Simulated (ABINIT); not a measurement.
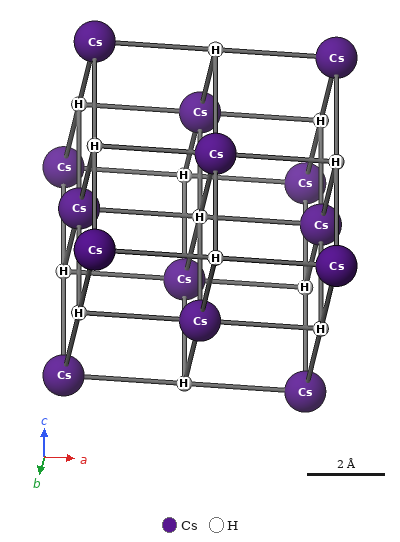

The structure as given in the input (ball-and-stick view of the cell 4 times as large as that of the calculation, set on its symmetry axes, seen at an oblique angle). An atom can appear more than once, as a periodic image.

# Effective mass calculation of CsH (part 1 of 2)

System: CsH (Fm-3m, 2 atoms in the cell).
Method: Kohn-Sham DFT of a periodic cell, LDA, PseudoDojo NC SR LDA v0.4.1 standard, no spin polarisation (ABINIT 10.8.3).

The structure derives from an entry of the Crystallography Open Database.

## Log
```
.Version 10.8.3 of ABINIT
 DATASET    1 : space group Fm -3 m (#225); Bravais cF (face-center cubic)
================================================================================
 Values of the parameters that define the memory need for DATASET  1.
     intxc =       0    ionmov =       0      iscf =       7    lmnmax =       8
     lnmax =       8     mgfft =      45  mpssoang =       4    mqgrid =    3001
     natom =       2  nloc_mem =       1    nspden =       1   nspinor =       1
    nsppol =       1      nsym =      48    n1xccc =    2501    ntypat =       2
    occopt =       1   xclevel =       1
       mpw =        3117          nfft =       91125          nkpt =          10
================================================================================
================================================================================

 DATASET    2 : space group Fm -3 m (#225); Bravais cF (face-center cubic)
================================================================================
 Values of the parameters that define the memory need for DATASET  2.
     intxc =       0    ionmov =       0      iscf =      -2    lmnmax =       8
     lnmax =       8     mgfft =      45  mpssoang =       4    mqgrid =    3001
     natom =       2  nloc_mem =       1    nspden =       1   nspinor =       1
    nsppol =       1      nsym =      48    n1xccc =    2501    ntypat =       2
    occopt =       1   xclevel =       1
       mpw =        3097          nfft =       91125          nkpt =           1
================================================================================
================================================================================

 DATASET    3 : space group Fm -3 m (#225); Bravais cF (face-center cubic)
================================================================================
 Values of the parameters that define the memory need for DATASET  3 (RF).
     intxc =       0      iscf =      -3    lmnmax =      32     lnmax =       8
     mgfft =      45  mpssoang =       4    mqgrid =    3001     natom =       2
  nloc_mem =       1    nspden =       1   nspinor =       1    nsppol =       1
      nsym =      48    n1xccc =    2501    ntypat =       2    occopt =       1
   xclevel =       1
      nfft =       91125          nkpt =           1
================================================================================
================================================================================

--------------------------------------------------------------------------------
------------- Echo of variables that govern the present computation ------------
--------------------------------------------------------------------------------
 -outvars: echo values of preprocessed input variables --------
            acell      8.5198544910E+00  8.5198544910E+00  8.5198544910E+00 Bohr
              amu      1.32905430E+02  1.00794000E+00
           diemac      6.00000000E+00
             ecut      2.80000000E+01 Hartree
           getden1          0
           getden2          1
           getden3          1
           getwfk1          0
           getwfk2          0
           getwfk3          2
             iscf1          7
             iscf2         -2
             iscf3         -3
              ixc           7
           jdtset        1    2    3
           kptopt1          1
           kptopt2          0
           kptopt3          0
         kptrlatt        5    0    0      0    5    0      0    0    5
          kptrlen1     4.25992725E+01
          kptrlen2     3.00000000E+01
          kptrlen3     3.00000000E+01
            natom           2
            nband1          5
            nband2         10
            nband3         10
           nbdbuf1          0
           nbdbuf2          2
           nbdbuf3          2
           ndtset           3
            ngfft          45      45      45
             nkpt1         10
             nkpt2          1
             nkpt3          1
             nqpt1          0
             nqpt2          0
             nqpt3          1
            nstep1         80
            nstep2        200
            nstep3        200
             nsym          48
           ntypat           2
        optdriver1          0
        optdriver2          0
        optdriver3          1
           prtden1          1
           prtden2          1
           prtden3          0
        prtebands           0
           prteig           0
            prtwf1          0
            prtwf2          1
            prtwf3          0
           rfelfd1          0
           rfelfd2          0
           rfelfd3          2
            rprim      0.0000000000E+00  7.0710678120E-01  7.0710678120E-01
                       7.0710678120E-01  0.0000000000E+00  7.0710678120E-01
                       7.0710678120E-01  7.0710678120E-01  0.0000000000E+00
           shiftk1     0.00000000E+00  0.00000000E+00  0.00000000E+00
           shiftk2     5.00000000E-01  5.00000000E-01  5.00000000E-01
           shiftk3     5.00000000E-01  5.00000000E-01  5.00000000E-01
          spgroup         225
           tolvrs1     1.00000000E-14
           tolvrs2     0.00000000E+00
           tolvrs3     0.00000000E+00
           tolwfr1     0.00000000E+00
           tolwfr2     1.00000000E-20
           tolwfr3     1.00000000E-20
            typat      1  2
           useylm1          0
           useylm2          0
           useylm3          1
           xangst      0.0000000000E+00  0.0000000000E+00  0.0000000000E+00
                       3.1879999979E+00  3.1879999979E+00  3.1879999979E+00
            xcart      0.0000000000E+00  0.0000000000E+00  0.0000000000E+00
                       6.0244468854E+00  6.0244468854E+00  6.0244468854E+00
             xred      0.0000000000E+00  0.0000000000E+00  0.0000000000E+00
                       5.0000000000E-01  5.0000000000E-01  5.0000000000E-01
            znucl       55.00000    1.00000

================================================================================

 chkinp: Checking input parameters for consistency, jdtset=   1.

 chkinp: Checking input parameters for consistency, jdtset=   2.

 chkinp: Checking input parameters for consistency, jdtset=   3.

================================================================================
== DATASET  1 ==================================================================

--- !DatasetInfo
iteration_state: {dtset: 1, }
dimensions: {natom: 2, nkpt: 10, mband: 5, nsppol: 1, nspinor: 1, nspden: 1, mpw: 3117, }
cutoff_energies: {ecut:  28.0, pawecutdg:  -1.0, }
electrons: {nelect:   1.00000000E+01, charge:   0.00000000E+00, occopt:   1.00000000E+00, tsmear:   1.00000000E-02, }
meta: {optdriver: 0, ionmov: 0, optcell: 0, iscf: 7, paral_kgb: 0, }
...

 Exchange-correlation functional for the present dataset will be:
  LDA: Perdew-Wang 92 LSD fit to Ceperley-Alder data - ixc=7
  J.P.Perdew and Y.Wang, PRB 45, 13244 (1992)

 Real(R)+Recip(G) space primitive vectors, cartesian coordinates (Bohr,Bohr^-1):
 R(1)=  0.0000000  6.0244469  6.0244469  G(1)= -0.0829952  0.0829952  0.0829952
 R(2)=  6.0244469  0.0000000  6.0244469  G(2)=  0.0829952 -0.0829952  0.0829952
 R(3)=  6.0244469  6.0244469  0.0000000  G(3)=  0.0829952  0.0829952 -0.0829952
 Unit cell volume ucvol=  4.3730207E+02 bohr^3
 Angles (23,13,12)=  6.00000000E+01  6.00000000E+01  6.00000000E+01 degrees

 getcut: wavevector=  0.0000  0.0000  0.0000  ngfft=  45  45  45
         ecut(hartree)=     28.000   => boxcut(ratio)=   2.16809

--- Pseudopotential description ------------------------------------------------
- pspini: atom type   1  psp file is ./Cs.upf
  55.00000   9.00000  201201                  znucl, zion, pspdat
12 -1012 3 -1 2328                            pspcod,pspxc,lmax,lloc,mmax
     nproj     2     2     2     2

- pspini: atom type   2  psp file is ./H.upf
   1.00000   1.00000  180309                  znucl, zion, pspdat
12 -1012 1 -1 1180                            pspcod,pspxc,lmax,lloc,mmax
     nproj     2     1     0     0

   2.20416525E+02                                ecore*ucvol(ha*bohr**3)
--------------------------------------------------------------------------------

================================================================================

--- !BeginCycle
iteration_state: {dtset: 1, }
solver: {iscf: 7, nstep: 80, nline: 4, wfoptalg: 0, }
tolerances: {tolvrs: 1.00E-14, }
...

     iter   Etot(hartree)      deltaE(h)  residm     vres2
 ETOT  1  -24.001995257917    -2.400E+01 9.390E-03 2.114E+02
 ETOT  2  -24.025647879836    -2.365E-02 9.234E-06 6.651E+00
 ETOT  3  -24.026856143617    -1.208E-03 2.006E-05 2.417E-01
 ETOT  4  -24.026875173877    -1.903E-05 6.565E-07 3.691E-04
 ETOT  5  -24.026875260185    -8.631E-08 1.704E-08 6.120E-05
 ETOT  6  -24.026875268564    -8.380E-09 3.742E-10 3.630E-07
 ETOT  7  -24.026875268704    -1.400E-10 2.471E-11 2.896E-08
 ETOT  8  -24.026875268715    -1.035E-11 8.022E-13 8.535E-09
 ETOT  9  -24.026875268718    -2.778E-12 8.478E-14 3.019E-12
 ETOT 10  -24.026875268717     8.917E-13 7.139E-15 9.082E-12
 ETOT 11  -24.026875268717    -2.558E-13 7.713E-16 1.554E-12
 ETOT 12  -24.026875268717     1.776E-14 6.244E-17 7.353E-16

 At SCF step   12       vres2   =  7.35E-16 < tolvrs=  1.00E-14 =>converged.

 Cartesian components of stress tensor (hartree/bohr^3)
  sigma(1 1)=  4.45773606E-05  sigma(3 2)=  0.00000000E+00
  sigma(2 2)=  4.45773606E-05  sigma(3 1)=  0.00000000E+00
  sigma(3 3)=  4.45773606E-05  sigma(2 1)=  0.00000000E+00

--- !ResultsGS
iteration_state: {dtset: 1, }
comment   : Summary of ground state results
lattice_vectors:
- [  0.0000000,   6.0244469,   6.0244469, ]
- [  6.0244469,   0.0000000,   6.0244469, ]
- [  6.0244469,   6.0244469,   0.0000000, ]
lattice_lengths: [   8.51985,    8.51985,    8.51985, ]
lattice_angles: [ 60.000,  60.000,  60.000, ] # degrees, (23, 13, 12)
lattice_volume:   4.3730207E+02
convergence: {deltae:  1.776E-14, res2:  7.353E-16, residm:  6.244E-17, diffor: null, }
etotal    :  -2.40268753E+01
entropy   :   0.00000000E+00
fermie    :   5.57037442E-02
cartesian_stress_tensor: # hartree/bohr^3
- [  4.45773606E-05,   0.00000000E+00,   0.00000000E+00, ]
- [  0.00000000E+00,   4.45773606E-05,   0.00000000E+00, ]
- [  0.00000000E+00,   0.00000000E+00,   4.45773606E-05, ]
pressure_GPa:  -1.3115E+00
xred      :
- [  0.0000E+00,   0.0000E+00,   0.0000E+00, Cs]
- [  5.0000E-01,   5.0000E-01,   5.0000E-01,  H]
cartesian_forces: # hartree/bohr
- [ -0.00000000E+00,  -0.00000000E+00,  -0.00000000E+00, ]
- [ -0.00000000E+00,  -0.00000000E+00,  -0.00000000E+00, ]
force_length_stats: {min:   0.00000000E+00, max:   0.00000000E+00, mean:   0.00000000E+00, }
...

 Integrated electronic density in atomic spheres:
 ------------------------------------------------
 Atom  Sphere_radius  Integrated_density
    1        2.00000          4.47250112
    2        2.00000          1.08620283
================================================================================

 ----iterations are completed or convergence reached----

 Mean square residual over all n,k,spin=   99.399E-19; max=  62.440E-18
 reduced coordinates (array xred) for    2 atoms
       0.000000000000      0.000000000000      0.000000000000
       0.500000000000      0.500000000000      0.500000000000
 rms dE/dt=  0.0000E+00; max dE/dt=  0.0000E+00; dE/dt below (all hartree)
    1       0.000000000000      0.000000000000      0.000000000000
    2       0.000000000000      0.000000000000      0.000000000000

 cartesian coordinates (angstrom) at end:
    1      0.00000000000000     0.00000000000000     0.00000000000000
    2      3.18799999789883     3.18799999789883     3.18799999789883

 cartesian forces (hartree/bohr) at end:
    1     -0.00000000000000    -0.00000000000000    -0.00000000000000
    2     -0.00000000000000    -0.00000000000000    -0.00000000000000
 frms,max,avg= 0.0000000E+00 0.0000000E+00   0.000E+00  0.000E+00  0.000E+00 h/b

 cartesian forces (eV/Angstrom) at end:
    1     -0.00000000000000    -0.00000000000000    -0.00000000000000
    2     -0.00000000000000    -0.00000000000000    -0.00000000000000
 frms,max,avg= 0.0000000E+00 0.0000000E+00   0.000E+00  0.000E+00  0.000E+00 e/A
 length scales=  8.519854491000  8.519854491000  8.519854491000 bohr
              =  4.508512833788  4.508512833788  4.508512833788 angstroms
 Fermi (or HOMO) energy (hartree) =   0.05570   Average Vxc (hartree)=  -0.28350
 Eigenvalues (hartree) for nkpt=  10  k points:
 kpt#   1, nband=  5, wtk=  0.00800, kpt=  0.0000  0.0000  0.0000 (reduced coord)
  -0.72636   -0.22573   -0.22573   -0.22573   -0.00421
 prteigrs : prtvol=0 or 1, do not print more k-points.

--- !EnergyTerms
iteration_state     : {dtset: 1, }
comment             : Components of total free energy in Hartree
kinetic             :  5.64838968046870E+00
hartree             :  3.20041899910423E+00
xc                  : -7.18810317350126E+00
Ewald energy        : -1.64153610085645E+01
psp_core            :  5.04037229555116E-01
local_psp           : -1.30818141401074E+01
non_local_psp       :  3.30555714432814E+00
total_energy        : -2.40268752687170E+01
total_energy_eV     : -6.53804583221066E+02
band_energy         : -2.80228851875761E+00
...

 Cartesian components of stress tensor (hartree/bohr^3)
  sigma(1 1)=  4.45773606E-05  sigma(3 2)=  0.00000000E+00
  sigma(2 2)=  4.45773606E-05  sigma(3 1)=  0.00000000E+00
  sigma(3 3)=  4.45773606E-05  sigma(2 1)=  0.00000000E+00

-Cartesian components of stress tensor (GPa)         [Pressure= -1.3115E+00 GPa]
- sigma(1 1)=  1.31151123E+00  sigma(3 2)=  0.00000000E+00
- sigma(2 2)=  1.31151123E+00  sigma(3 1)=  0.00000000E+00
- sigma(3 3)=  1.31151123E+00  sigma(2 1)=  0.00000000E+00

================================================================================
== DATASET  2 ==================================================================

--- !DatasetInfo
iteration_state: {dtset: 2, }
dimensions: {natom: 2, nkpt: 1, mband: 10, nsppol: 1, nspinor: 1, nspden: 1, mpw: 3097, }
cutoff_energies: {ecut:  28.0, pawecutdg:  -1.0, }
electrons: {nelect:   1.00000000E+01, charge:   0.00000000E+00, occopt:   1.00000000E+00, tsmear:   1.00000000E-02, }
meta: {optdriver: 0, ionmov: 0, optcell: 0, iscf: -2, paral_kgb: 0, }
...

 mkfilename : getden/=0, take file _DEN from output of DATASET   1.

 Exchange-correlation functional for the present dataset will be:
  LDA: Perdew-Wang 92 LSD fit to Ceperley-Alder data - ixc=7
  J.P.Perdew and Y.Wang, PRB 45, 13244 (1992)

 Real(R)+Recip(G) space primitive vectors, cartesian coordinates (Bohr,Bohr^-1):
 R(1)=  0.0000000  6.0244469  6.0244469  G(1)= -0.0829952  0.0829952  0.0829952
 R(2)=  6.0244469  0.0000000  6.0244469  G(2)=  0.0829952 -0.0829952  0.0829952
 R(3)=  6.0244469  6.0244469  0.0000000  G(3)=  0.0829952  0.0829952 -0.0829952
 Unit cell volume ucvol=  4.3730207E+02 bohr^3
 Angles (23,13,12)=  6.00000000E+01  6.00000000E+01  6.00000000E+01 degrees

 getcut: wavevector=  0.0000  0.0000  0.0000  ngfft=  45  45  45
         ecut(hartree)=     28.000   => boxcut(ratio)=   2.16809
```

The command was `abinit run.abi > log 2>&1`.
